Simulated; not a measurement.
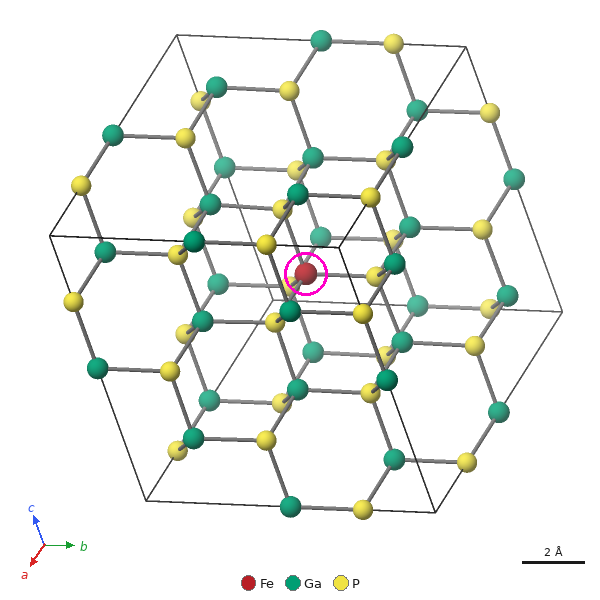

The image is a ball-and-stick drawing of a crystal, viewed from a general direction. The wireframe shows the supercell. The host is GaP, in a cell of 32 sites, and the cell carries a charge of -1. A ring marks the defect's site.

### What defect is present?

Iron on a gallium site (a substitutional impurity). It is bonded to four P in a tetrahedral arrangement at about 2.3 Å.

Method used: DFT PBE, scalar-relativistic, plane waves, PAW. It ran with 420 eV cutoff, Brillouin-zone sampling on a 2×2×2 mesh, Gaussian smearing of 0.01 eV, collinear spins.

### Is a magnetic moment found?

Yes, 4.0 μB in the cell.

The atoms were relaxed in the host's cell with DFT PBE, scalar-relativistic, plane waves, PAW.

Cost: the PBE relaxation behind this (32 atoms in its input) took 87 s of wall time on 4 threads of Intel Xeon Platinum 8259CL (Skylake/Cascade Lake), with a peak memory of 2.5 GiB. The machine was shared, and the program was a development build.
